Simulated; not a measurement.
# Si (Fd-3m, 2 atoms in the cell): vibrational entropy S against temperature, fitted and tested on a withheld row

The database entry behind the starting cell differs from later determinations by our own check (about 0.1 % short), so it need not match the best structure at ambient conditions.

System: Si (Fd-3m, 2 atoms in the cell), 2 Si in the cell. Cell as run: a = 3.868, b = 3.868, c = 3.868 Å, angles 60.0, 60.0, 60.0°, 2 atoms. From the study “Si (Fd-3m, 2 atoms in the cell): phonons and vibrational spectra”.

Method: DFT PBE, scalar-relativistic, plane waves, PAW. Settings shared by all rows: cutoff 420 eV, 12×12×12 k-mesh, 4×4×4 q-mesh, fixed occupations. These are harmonic frequencies at zero temperature: anharmonic shifts, linewidths and thermal expansion are left out.

Harmonic thermodynamic functions per atom, from the density of states. Interpolated from a 4×4×4 q mesh.

The table, with one value held back:

| temperature (K) | vibrational entropy S (J/mol-atom/K) |
| --- | --- |
| 0 | 0.00 |
| 50 | 0.86 |
| 100 | 4.20 |
| 200 | 12.34 |
| 300 | ? |
| 400 | 25.76 |
| 500 | 30.78 |
| 600 | 35.02 |
| 700 | 38.68 |
| 800 | 41.88 |
| 900 | 44.74 |
| 1000 | 47.30 |

Q: Choose a law, fit it, and give the withheld vibrational entropy S (temperature = 300 K).

**Law.** At high temperature the harmonic entropy is S = 3R [ln(T/θ₀) + 1] + b/T², with kθ₀ the geometric mean of ħω, so S − 3R ln T is a straight line in 1/T² (3R = 24.943 J/(mol K), T in K). Only rows from 300 K up are used. In symbols, S − 3R ln T = c0 + c1 (10⁴/T²), with vibrational entropy S in J/mol-atom/K.

**Fit.** Least squares on 7 rows: the means are 0.026951 for 10⁴/T² and -124.569 for S − 3R ln T; the sums about the means are Sxx = 0.00210642 and Sxy = 0.0527257. So c1 = Sxy/Sxx = 25.0309 and c0 = -124.569 − c1 × 0.026951 = -125.244.

| temperature (K) | 10⁴/T² | S − 3R ln T | computed | fit | computed − fit |
| --- | --- | --- | --- | --- | --- |
| 400 | 0.0625 | -123.6875 | 25.76 | 25.768 | -0.008 |
| 500 | 0.04 | -124.2335 | 30.78 | 30.771 | 0.009 |
| 600 | 0.027778 | -124.5412 | 35.02 | 35.012 | 0.008 |
| 700 | 0.020408 | -124.7262 | 38.68 | 38.673 | 0.007 |
| 800 | 0.015625 | -124.8569 | 41.88 | 41.884 | -0.004 |
| 900 | 0.012346 | -124.9349 | 44.74 | 44.740 | 0.000 |
| 1000 | 0.01 | -125.0029 | 47.30 | 47.309 | -0.009 |

The intercept is 3R (1 − ln θ₀), so θ₀ = exp(1 − c0/3R) = 412 K, or 286 cm⁻¹.

**Prediction.** At temperature = 300 K, 10⁴/T² = 0.11111, the fit gives S − 3R ln T = -122.4628, so the law predicts 19.809 J/mol-atom/K. The computed value is 19.70 J/mol-atom/K, 0.109 below the prediction (0.5 % of it). The row lies beyond the fitted rows, so this is an extrapolation.

So the prediction fails: the law follows the fitted rows but not this one.

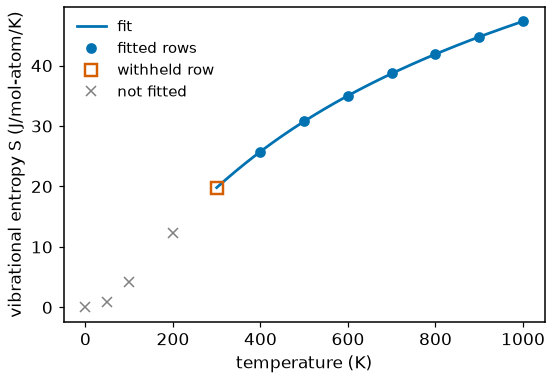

The rows, the fitted law and the withheld row.

The run (DFPT phonons, PBE, Si, 2 atoms, k-mesh 12×12×12, cutoff 420 eV, q-mesh 4×4×4) took 51 s on 4 threads of Arm Neoverse V1, shared host.

[Hosts, paths, dates, database ids (printed as entryN), source tags and the programs' standing remarks are cut or masked in the printed files.]
